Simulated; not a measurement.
# TiCo3: structure and electronic properties

This session takes TiCo3 and sets out to relax cell and atoms and compute bands, density of states and charges.

Program: an electronic-structure code. Level of theory: DFT r2SCAN, scalar-relativistic, plane waves, PAW. These are calculated values, not measurements.

### 1 The structure to begin with

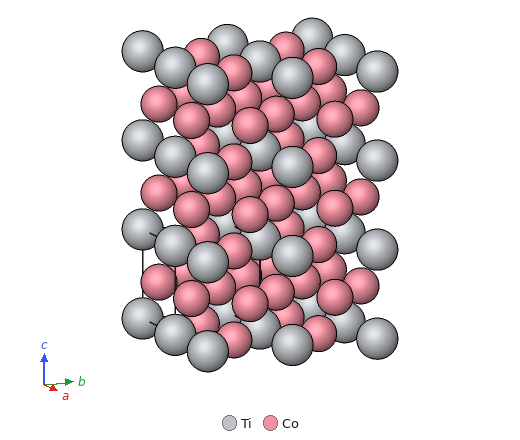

Start, viewed slightly off an axis; titanium light grey, cobalt pink. 2×2×3 cells are drawn. Atoms on the faces are drawn again on the opposite ones.

As a file:

```
CELL_PARAMETERS angstrom
3.57100 0.00000 0.00000
0.00000 3.57100 0.00000
0.00000 0.00000 3.57100
ATOMIC_POSITIONS crystal
Ti 0.00000 0.00000 0.00000
Co 0.00000 0.50000 0.50000
Co 0.50000 0.00000 0.50000
Co 0.50000 0.50000 0.00000
```

Source of the structure: the Crystallography Open Database.

### 2 Quick check of gap, pressure and forces

Contents of input.yaml:

```yaml
crystal:
  lattice:
    - [3.571, 0.0, 0.0]
    - [0.0, 3.571, 0.0]
    - [0.0, 0.0, 3.571]
  atoms:
    - { symbol: Ti, position: [0.0, 0.0, 0.0] }
    - { symbol: Co, position: [0.0, 0.5, 0.5], spin: 3.0 }
    - { symbol: Co, position: [0.5, 0.0, 0.5], spin: 3.0 }
    - { symbol: Co, position: [0.5, 0.5, 0.0], spin: 3.0 }
basis:
  ecutwfc: 500
kpoints:
  mp_grid: { grid: [6, 6, 6] }
hamiltonian:
  xc: r2scan
scf:
  occupations: { method: gaussian, width: 0.1 }
  lower_state_search: "off"
output:
  forces: true
  stress: true
  eigenvalues: true
  populations: true
magnetization:
  spin_polarized: true
```

Started as:

```sh
$ dft run input.yaml --threads 2 --pin off --max-ram 5120MiB --backend cpu --events-out ev --progress --plain --runs-dir out
```

The log of the run, shortened:

```text
[...]
this state was not tested for a lower state beside it, because the mixer in use, unlike msr1, does not test its closes by its own steps (another_mixer; see scf.mixing.algorithm and scf.lower_state_search)
SCF converged after 18 iterations
Magnetization: 2.7407 μB (32.8704 up, 30.1296 down)
Absolute magnetization: 5.1281 μB (∫|ρ↑−ρ↓|, with the PAW one-centre terms)
Spin contamination: 0.4613 ħ² per cell (⟨S²⟩ above its minimum at these occupations)
Per-site moments (μB) at R_I (Å): [(-0.6291326034125172, 1.0415948051920791), (1.2936186341835785, 1.0415948051920791), (1.2936186341835787, 1.0415948051920791), (1.29361863418358, 1.0415948051920791)]
Free energy (F): -17899.707268 eV
[...]
E sigma→0 (E₀):  -17899.699181 eV
Entropy (-TS):   -0.016174 eV (-4.044 meV/atom)
Fermi energy:    18.660931 eV
[...]
--- Forces (eV/Å), atoms counted from 1 ---
  atom   1  Ti    -0.00000000    -0.00000000    -0.00000000
  atom   2  Co     0.00000000     0.00000000    -0.00000000
  atom   3  Co     0.00000000    -0.00000000    -0.00000000
  atom   4  Co     0.00000000    -0.00000000    -0.00000000
[...]
--- Stress (GPa, compression-positive) ---
        2.424128       0.000000       0.000000
       -0.000000       2.424128       0.000000
        0.000000       0.000000       2.424128
  P = ⅓ Tr σ = 2.4241 GPa (24.241 kbar)
--- Band table (eV; the first three rows and the last of 40) ---
[...]
--- Löwdin populations: 4 sites ---
  site symbol       q [e]    m [muB]
     0     Ti     11.8811    -0.8914
     1     Co     16.7706     1.2984
     2     Co     16.7706     1.2984
     3     Co     16.7706     1.2984
  spilling = 0.012810 (of n_electrons = 63.000000)
```

It took 11 s on 2 threads of an x86-64 CPU, shared host; peak memory 0.52 GiB.

Per atom:

| atom | moment in the atom's sphere (μB) | Löwdin electrons |
| --- | --- | --- |
| Ti1 | -0.63 | 11.88 |
| Co2 | 1.29 | 16.77 |
| Co3 | 1.29 | 16.77 |
| Co4 | 1.29 | 16.77 |

The Löwdin counts miss 0.81 of the 63 electrons, which the atomic orbitals do not span, so they are no charges.

Read-out: pressure 2.4 GPa, largest force 0.00 eV/Å, gap on this mesh none (metal). By this gap the next run takes a mesh of 12×12×12.

### 3 Full relaxation

Contents of input.yaml:

```yaml
crystal:
  lattice:
    - [3.571, 0.0, 0.0]
    - [0.0, 3.571, 0.0]
    - [0.0, 0.0, 3.571]
  atoms:
    - { symbol: Ti, position: [0.0, 0.0, 0.0], spin: -0.69 }
    - { symbol: Co, position: [0.0, 0.5, 0.5], spin: 1.42 }
    - { symbol: Co, position: [0.5, 0.0, 0.5], spin: 1.42 }
    - { symbol: Co, position: [0.5, 0.5, 0.0], spin: 1.42 }
basis:
  ecutwfc: 500
kpoints:
  mp_grid: { grid: [12, 12, 12] }
hamiltonian:
  xc: r2scan
scf:
  occupations: { method: gaussian, width: 0.1 }
output:
  forces: true
  stress: true
  eigenvalues: true
  populations: true
magnetization:
  spin_polarized: true
relax:
  adjacent_minimum: "off"
  f_tol: 0.005
  max_steps: 80
  cell: { stress_tol: 0.05 }
```

Started as:

```sh
$ dft run input.yaml --threads 2 --pin off --max-ram 5120MiB --backend cpu --events-out ev --progress --plain --runs-dir out
```

The log of the run:

```text
Warning: RAYON_NUM_THREADS=2 ignored (pool sized by the plan → 2); use --threads N
Engine: dft, x86_64-unknown-linux-gnu
Pseudopotentials: kind: paw
Pseudopotential: Ti, paw, valence charge 12, recommended cutoff 500 eV (meta_gga), Ti.paw
Pseudopotential: Co, paw, valence charge 17, recommended cutoff 500 eV (meta_gga), Co.paw
Functional definition: r2SCAN
  parameter k0 = 0.174
  parameter k1 = 0.065
  parameter a1 = 4.9479
  exchange = r2scan_x(k0 = k0, k1 = k1, a1 = a1)
  correlation = r2scan_c
Crystal: 4 atoms, lattice volume = 45.538 Å³
Basis set: ecut = 500 eV, 1189 PW (Γ), exchange–correlation on 108×108×108 points (64 copies of the dense FFT grid, shifted against one another)
Bands: 41, of which v1, the nominal top of the filled ones, is band 32 counted from 1 (31 counted from 0)
Symmetry: 48 space group operations
Space group: Pm-3m (ITA 221), of the structure as read, at distance tolerance 3.6e-5 Å
Magnetic group: BNS 221.92 (UNI 1594), of the structure as read, at distance tolerance 3.6e-5 Å
k-points: 84 of 1728
Non-local potential: Ti, projectors of the file, l = 0: 3, l = 1: 2, l = 2: 3, l = 3: 1
Non-local potential: Co, projectors of the file, l = 0: 3, l = 1: 2, l = 2: 3, l = 3: 1
PAW form: soft (Blöchl's): semilocal exchange-correlation on the pseudo side does not see the compensation charge
PAW frozen core: Ti, regenerated for the run's functional (the file was generated under x = pbe(κ = 0.804, μ = 0.2195149727645171), c = pbe(β = 0.06672455060314922))
PAW frozen core: Co, regenerated for the run's functional (the file was generated under x = pbe(κ = 0.804, μ = 0.2195149727645171), c = pbe(β = 0.06672455060314922))
PAW one-centre angular grid: Ti, 590 points (default); XC on 160 Gauss nodes
PAW one-centre angular grid: Co, 590 points (default); XC on 160 Gauss nodes
Initial density: superposition of atomic densities (chi_scale 0.1, normalization cell)
Starting moments: Σ|m| = 4.95 μB on 4 of 4 sites
Initial wavefunctions: pseudopotential atomic-orbital guess
Functional: x = r2scan, c = r2scan; τ floored in thin density (d = 2e-4 eV/Å³)
SCF iter   1: F=—  HF=-17897.988997 eV  |F-HF|=—  |Δ(HF+E_count)|=         —  Δρ=6.76e-2 (↑4.34e-2 ↓6.76e-2)  dr2=3.43e0  dr2_τ=2.89e-2  dr2_m=1.00e-1  M=3.054 μB ∫|m|=4.617 μB  β_m=1.00  ethr=3.10e-3  ⟨swp⟩=5.4  Hψ=21268  notcnv=0
Mixer restart at iter 1: flushing history
preconditioner: auto → Kerker (q_TF=auto, 2.880 Å⁻¹)  [metal: Δε(μ)=0.001 eV  Ē_g=6.353 eV  σ=0.100 eV  W_gap=0.00  n_scr=18 (ndim 8)  ℏωp=30.6 eV  f_vac=0.000  D(μ)=3.68/eV (n_scr^D=32)]
spin=Collinear: Kerker preconditioning applied to the charge; magnetization (m = ρ↑ − ρ↓) channel mixes plain (no charge-response kernel on spin).
SCF iter   2: F=—  HF=-17897.167804 eV  |F-HF|=—  |Δ(HF+E_count)|=   8.21e-1  Δρ=2.56e-2 (↑2.07e-2 ↓2.56e-2)  dr2=8.79e-1  dr2_τ=2.16e-2  dr2_m=2.67e-2  M=2.934 μB ∫|m|=4.855 μB  β_m=1.00  ethr=3.10e-3  ⟨swp⟩=2.6  Hψ=12035  notcnv=0  defer=264  κ⁻¹=1.0e0(r=1)
SCF iter   3: F=—  HF=-17898.118824 eV  |F-HF|=—  |Δ(HF+E_count)|=   9.51e-1  Δρ=1.74e-2 (↑1.70e-2 ↓1.74e-2)  dr2=5.70e-1  dr2_τ=1.62e-3  dr2_m=2.15e-3  M=2.867 μB ∫|m|=4.948 μB  β_m=1.00  ethr=1.40e-3  ⟨swp⟩=2.2  Hψ=8565  notcnv=0  defer=267  κ⁻¹=3.6e-2(r=2)
SCF iter   4: F=—  HF=-17899.348778 eV  |F-HF|=—  |Δ(HF+E_count)|=    1.23e0  Δρ=1.08e-2 (↑1.08e-2 ↓8.92e-3)  dr2=2.13e-1  dr2_τ=3.41e-4  dr2_m=1.08e-3  M=2.853 μB ∫|m|=4.998 μB  β_m=1.00  ethr=9.05e-4  ⟨swp⟩=3.0  Hψ=12083  notcnv=0  defer=272  κ⁻¹=1.5e-2(r=3)
SCF iter   5: F=—  HF=-17899.686367 eV  |F-HF|=—  |Δ(HF+E_count)|=         —  Δρ=5.86e-3 (↑5.86e-3 ↓5.47e-3)  dr2=5.06e-2  dr2_τ=7.70e-4  dr2_m=5.48e-4  M=2.839 μB ∫|m|=5.028 μB  β_m=1.00  ethr=3.38e-4  ⟨swp⟩=2.2  Hψ=11785  notcnv=0  defer=282
Mixer restart at iter 5: flushing history
SCF iter   6: F=—  HF=-17899.685696 eV  |F-HF|=—  |Δ(HF+E_count)|=   6.71e-4  Δρ=4.71e-3 (↑4.71e-3 ↓4.43e-3)  dr2=3.13e-2  dr2_τ=3.39e-4  dr2_m=3.18e-4  M=2.837 μB ∫|m|=5.059 μB  β_m=1.00  ethr=8.04e-5  ⟨swp⟩=2.0  Hψ=8327  notcnv=0  defer=282  κ⁻¹=1.0e0(r=1)
SCF iter   7: F=—  HF=-17899.693791 eV  |F-HF|=—  |Δ(HF+E_count)|=   8.10e-3  Δρ=2.37e-3 (↑2.37e-3 ↓2.14e-3)  dr2=5.53e-3  dr2_τ=4.41e-5  dr2_m=3.63e-5  M=2.837 μB ∫|m|=5.142 μB  β_m=1.00  ethr=4.97e-5  ⟨swp⟩=2.0  Hψ=11330  notcnv=0  defer=282  κ⁻¹=9.9e-3(r=2)
SCF iter   8: F=—  HF=-17899.695062 eV  |F-HF|=—  |Δ(HF+E_count)|=   1.27e-3  Δρ=2.19e-3 (↑1.92e-3 ↓2.19e-3)  dr2=3.81e-3  dr2_τ=7.00e-5  dr2_m=1.22e-5  M=2.838 μB ∫|m|=5.132 μB  β_m=1.00  ethr=8.79e-6  ⟨swp⟩=1.0  Hψ=6904  notcnv=0  defer=282  κ⁻¹=1.5e-3(r=3)
SCF iter   9: F=—  HF=-17899.699328 eV  |F-HF|=—  |Δ(HF+E_count)|=   4.27e-3  Δρ=9.32e-4 (↑7.50e-4 ↓9.32e-4)  dr2=6.25e-4  dr2_τ=1.00e-5  dr2_m=1.65e-5  M=2.840 μB ∫|m|=5.137 μB  β_m=1.00  ethr=6.05e-6  ⟨swp⟩=2.0  Hψ=11351  notcnv=0  defer=282  κ⁻¹=9.1e-4(r=4)
SCF iter  10: F=—  HF=-17899.699559 eV  |F-HF|=—  |Δ(HF+E_count)|=   2.31e-4  Δρ=6.74e-4 (↑6.74e-4 ↓5.85e-4)  dr2=2.74e-4  dr2_τ=3.13e-6  dr2_m=3.58e-6  M=2.841 μB ∫|m|=5.145 μB  β_m=1.00  ethr=9.92e-7  ⟨swp⟩=2.0  Hψ=12205  notcnv=0  defer=282  κ⁻¹=3.1e-4(r=5)
SCF iter  11: F=—  HF=-17899.700117 eV  |F-HF|=—  |Δ(HF+E_count)|=   5.59e-4  Δρ=3.25e-4 (↑1.92e-4 ↓3.25e-4)  dr2=4.41e-5  dr2_τ=7.48e-7  dr2_m=3.18e-6  M=2.841 μB ∫|m|=5.146 μB  β_m=1.00  ethr=4.35e-7  ⟨swp⟩=2.0  Hψ=12182  notcnv=0  defer=282  κ⁻¹=7.0e-5(r=6)
SCF iter  12: F=—  HF=-17899.700190 eV  |F-HF|=—  |Δ(HF+E_count)|=   7.30e-5  Δρ=1.65e-4 (↑1.30e-4 ↓1.65e-4)  dr2=1.48e-5  dr2_τ=2.00e-7  dr2_m=2.33e-7  M=2.841 μB ∫|m|=5.144 μB  β_m=1.00  ethr=7.00e-8  ⟨swp⟩=2.1  Hψ=10959  notcnv=0  defer=282  κ⁻¹=3.0e-5(r=7)
SCF iter  13: F=—  HF=-17899.700217 eV  |F-HF|=—  |Δ(HF+E_count)|=   2.66e-5  Δρ=1.22e-4 (↑8.79e-5 ↓1.22e-4)  dr2=6.58e-6  dr2_τ=1.36e-7  dr2_m=2.06e-7  M=2.841 μB ∫|m|=5.144 μB  β_m=1.00  ethr=2.35e-8  ⟨swp⟩=2.5  Hψ=11608  notcnv=0  defer=282  κ⁻¹=1.4e-5(r=8)
SCF iter  14: F=—  HF=-17899.700237 eV  |F-HF|=—  |Δ(HF+E_count)|=   2.03e-5  Δρ=6.12e-5 (↑4.98e-5 ↓6.12e-5)  dr2=2.25e-6  dr2_τ=2.45e-8  dr2_m=4.64e-8  M=2.841 μB ∫|m|=5.144 μB  β_m=1.00  ethr=1.04e-8  ⟨swp⟩=2.0  Hψ=12195  notcnv=0  defer=282  κ⁻¹=9.4e-7(r=8)
SCF iter  15: F=—  HF=-17899.700239 eV  |F-HF|=—  |Δ(HF+E_count)|=   2.33e-6  Δρ=3.43e-5 (↑2.59e-5 ↓3.43e-5)  dr2=3.83e-7  dr2_τ=7.52e-9  dr2_m=1.66e-8  M=2.841 μB ∫|m|=5.144 μB  β_m=1.00  ethr=3.57e-9  ⟨swp⟩=2.4  Hψ=10658  notcnv=0  defer=282  κ⁻¹=1.5e-5(r=8)
SCF iter  16: F=—  HF=-17899.700241 eV  |F-HF|=—  |Δ(HF+E_count)|=   1.94e-6  Δρ=1.31e-5 (↑1.22e-5 ↓1.31e-5)  dr2=6.53e-8  dr2_τ=1.84e-9  dr2_m=1.41e-8  M=2.841 μB ∫|m|=5.144 μB  β_m=1.00  ethr=6.08e-10  ⟨swp⟩=2.1  Hψ=12247  notcnv=0  defer=282  κ⁻¹=4.6e-6(r=8)
SCF iter  17: F=—  HF=-17899.700242 eV  |F-HF|=—  |Δ(HF+E_count)|=   2.43e-7  Δρ=1.10e-5 (↑7.26e-6 ↓1.10e-5)  dr2=5.61e-8  dr2_τ=9.36e-10  dr2_m=1.88e-9  M=2.841 μB ∫|m|=5.144 μB  β_m=1.00  ethr=1.04e-10  ⟨swp⟩=2.3  Hψ=11109  notcnv=0  defer=282  κ⁻¹=3.6e-6(r=8)
SCF iter  18: F=—  HF=-17899.700242 eV  |F-HF|=—  |Δ(HF+E_count)|=   1.87e-7  Δρ=7.19e-6 (↑5.17e-6 ↓7.19e-6)  dr2=1.59e-8  dr2_τ=3.55e-10  dr2_m=6.95e-10  M=2.841 μB ∫|m|=5.144 μB  β_m=1.00  ethr=8.91e-11  ⟨swp⟩=2.0  Hψ=9631  notcnv=0  defer=282  κ⁻¹=5.8e-6(r=8)
SCF iter  19: F=-17899.700242 eV  HF=-17899.700242 eV  |F-HF|=1.24e-8  |Δ(HF+E_count)|=   1.04e-7  Δρ=4.39e-6 (↑3.64e-6 ↓4.39e-6)  dr2=8.23e-9  dr2_τ=3.07e-10  dr2_m=1.79e-10  M=2.841 μB ∫|m|=5.144 μB  ethr=2.53e-11  ⟨swp⟩=7.9  Hψ=27037  notcnv=0
SCF 1 converged in 19 iterations: F = -17899.700242 eV  dr2 = 8.23e-9
relax step   1: F+E_penalty+E_count = -17899.70024191 eV  Δ(F+E_penalty+E_count) = +0.000e0 eV  max|allowed force component| = 1.093e-28 eV/Å  Δτ_max = 0.0000 Å  P = +2.804 GPa  Ω = 45.538 Å³  (19 SCF iters, dr2 threshold 1.00e-7 eV, accepted)
[... 20 lines left out ...]
relax step   2: F+E_penalty+E_count = -17899.70455917 eV  Δ(F+E_penalty+E_count) = -4.317e-3 eV  max|allowed force component| = 9.151e-29 eV/Å  Δτ_max = 0.0000 Å  P = +1.006 GPa  Ω = 45.927 Å³  energy of the carried Pulay correction = -2.920e-4 eV  (12 SCF iters, dr2 threshold 4.00e-7 eV, accepted)
[... 15 lines left out ...]
relax step   3: F+E_penalty+E_count = -17899.70510118 eV  Δ(F+E_penalty+E_count) = -5.420e-4 eV  max|allowed force component| = 2.958e-29 eV/Å  Δτ_max = 0.0000 Å  P = +0.025 GPa  Ω = 46.147 Å³  energy of the carried Pulay correction = -4.565e-4 eV  (11 SCF iters, dr2 threshold 4.00e-7 eV, accepted)
[... 18 lines left out ...]
relax step   4: F+E_penalty+E_count = -17899.70558397 eV  Δ(F+E_penalty+E_count) = -4.828e-4 eV  max|allowed force component| = 1.821e-29 eV/Å  Δτ_max = 0.0000 Å  P = +0.037 GPa  Ω = 46.147 Å³  stress off target by 3.66e-2 GPa  SCF on the basis re-selected at this cell (its energy is not comparable with the rows above)  (14 SCF iters)
basis re-selected at this cell: Δ(F+E_penalty+E_count) = -4.828e-4 eV, ΔP = +0.012 GPa vs the last step (what re-selecting the basis moved, of the pressure what is left beyond the Pulay correction that the steps carried, after the strain that the cell walked since its last selection, with what the two solves' SCF thresholds leave and, on support functions, any second-order correction that the steps lacked; it is no measure of the basis error at this ecutwfc). This SCF's stress stands 3.66e-2 GPa from its target on what of the cell is left free (relax.cell.stress_tol is 5.00e-2 GPa) and its largest allowed force component is 1.82e-29 eV/Å (relax.f_tol is 5.00e-3 eV/Å): within both
SCF converged after 14 iterations
Stability not checked: this state was not tested for a lower state beside it, because the mixer in use, unlike msr1, does not test its closes by its own steps (another_mixer; see scf.mixing.algorithm and scf.lower_state_search)
Magnetization: 2.8441 μB (32.9220 up, 30.0780 down)
Absolute magnetization: 5.2254 μB (∫|ρ↑−ρ↓|, with the PAW one-centre terms)
Spin contamination: 0.4641 ħ² per cell (⟨S²⟩ above its minimum at these occupations)
Per-site moments (μB) at R_I (Å): [(-0.637337400901828, 1.0462217515956571), (1.3281251173419018, 1.0462217515956571), (1.328125117341903, 1.0462217515956571), (1.3281251173419015, 1.0462217515956571)]
Free energy (F): -17899.705584 eV
Harris-Foulkes:  -17899.705584 eV  (|F-HF|=1.09e-11)
Internal energy: -17899.688868 eV  (E = F + TS)
E sigma→0 (E₀):  -17899.697226 eV
Entropy (-TS):   -0.016716 eV (-4.179 meV/atom)
Fermi energy:    18.396177 eV
--- Per-component energies (eV) ---
  E_band       = -932.642637
  E_kinetic    = 1644.670299
  E_local      = -9532.836107  (includes V_loc(G=0)·N_el)
  E_nonlocal   = 1373.853226
  E_hartree    = 4030.564728
  E_xc         = -568.709033
  E_vxc        = -827.205061  (∫ρ·V_xc dr)
  E_paw        = -5629.473336  (= ΣΔE_a)
  E_vpaw       = -1706.013820  (= ΣTr[D̂ρ^β])
  E_aug_tail   = 0.000193  (compensation charges beyond the density's cutoff)
  E_vtau       = 53.759409  (kinetic-family band-sum trace: ∫τ·v_τ [+ j·A + Jᵃ·Aᵃ] dr)
  E_ewald      = -9216.619761
  E_core_change = -1.139076  (= ΣΔE_core)
  E_smearing   = -0.016716  (= −TS)
  E_closure    = 0.000000  (closes the sum)
  Σ components = -17899.705584   (vs F -17899.705584, Δ=0.00e0)
--- Forces (eV/Å), atoms counted from 1 ---
  atom   1  Ti     0.00000000    -0.00000000     0.00000000
  atom   2  Co     0.00000000    -0.00000000     0.00000000
  atom   3  Co    -0.00000000     0.00000000     0.00000000
  atom   4  Co     0.00000000     0.00000000     0.00000000
  max |Σ_I F_I| component: 2.81e-29 eV/Å
--- Stress (GPa, compression-positive) ---
        0.036572      -0.000000      -0.000000
       -0.000000       0.036572       0.000000
        0.000000       0.000000       0.036572
  P = ⅓ Tr σ = 0.0366 GPa (0.366 kbar)
--- Band table (eV; the first three rows and the last of 168) ---
  k-point 0 ↑: bands = ["-81.3568", "-81.3158", "-81.3158", "-43.2625", "-43.2625", "-43.2625", "-43.1039", "-43.1039", "-43.1039", "-43.0715", "-43.0715", "-43.0715", "-40.3639", "-15.5715", "-15.5715", "-15.5715", "9.6479", "13.0255", "13.0255", "13.1787", "13.8617", "13.8617", "13.8617", "15.9713", "15.9713", "15.9713", "16.5911", "16.5911", "17.0527", "17.6488", "17.6488", "17.6488", "20.3193", "20.3193", "21.3078", "21.3078", "21.3078", "21.7343", "21.7343", "21.7343", "29.4641"]
[... 3 lines left out ...]
--- Relaxed structure (3 steps of the walk, 3 accepted, 1 SCFs on fresh bases) ---
  F+E_penalty+E_count = -17899.70558397 eV   max|allowed force component| = 1.821e-29 eV/Å   (the final SCF, on the basis selected at the relaxed cell)
  cell:  # Å, volume = 46.1471 Å³
    - [3.5868630069243963, -6.098778157226247e-34, -1.765435782354966e-34]
    - [-7.703719777548943e-34, 3.5868630069243963, -4.81482486096809e-35]
    - [8.024708101613482e-35, -4.81482486096809e-35, 3.5868630069243963]
  atoms:
    - { symbol: Ti, position: [2.5280864224739697e-36, 4.696271652473596e-37, 2.8089849137696983e-37] }
    - { symbol: Co, position: [-8.426954741579808e-37, 0.5, 0.5] }
    - { symbol: Co, position: [0.5, -3.730683088237808e-37, 0.5] }
    - { symbol: Co, position: [0.5, 0.5, -4.213477370636661e-37] }
--- Löwdin populations: 4 sites ---
  site symbol       q [e]    m [muB]
     0     Ti     11.8876    -0.8945
     1     Co     16.7659     1.3335
     2     Co     16.7659     1.3335
     3     Co     16.7659     1.3335
  spilling = 0.012930 (of n_electrons = 63.000000)
```

Run time: 2.5 min. Hardware: 2 threads of an x86-64 CPU, shared host; peak memory 0.72 GiB.

The steps of the relaxation:

```csv
step,E - E(step 1) (eV/cell),largest force component (eV/Å),pressure (GPa),volume (Å³)
1,0.0000,0.0000,2.80,45.54
2,-0.0043,0.0000,1.01,45.93
3,-0.0049,0.0000,0.02,46.15
4,-0.0053,0.0000,0.04,46.15
```

Step 1 is the start. Step 4 repeats the geometry before it on a plane-wave basis chosen anew for that cell, so its energy need not be comparable with the rows above.

|  | before | after | change |
| --- | --- | --- | --- |
| a (Å) | 3.571 | 3.587 | +0.4 % |
| b (Å) | 3.571 | 3.587 | +0.4 % |
| c (Å) | 3.571 | 3.587 | +0.4 % |
| volume (Å³/atom) | 11.38 | 11.54 | +1.3 % |
| shortest distance (Å) | 2.525 | 2.536 | +0.4 % |
| space group (0.01 Å) | Pm-3m | Pm-3m | same |

The run keeps the 48 symmetry operations of the start, so it could not have lowered the symmetry.

Site by site:

| atom | moment in the atom's sphere (μB) | Löwdin electrons |
| --- | --- | --- |
| Ti1 | -0.64 | 11.89 |
| Co2 | 1.33 | 16.77 |
| Co3 | 1.33 | 16.77 |
| Co4 | 1.33 | 16.77 |

The Löwdin counts miss 0.81 of the 63 electrons, which the atomic orbitals do not span, so they are no charges.

(Part 1 of 2 ends here.)
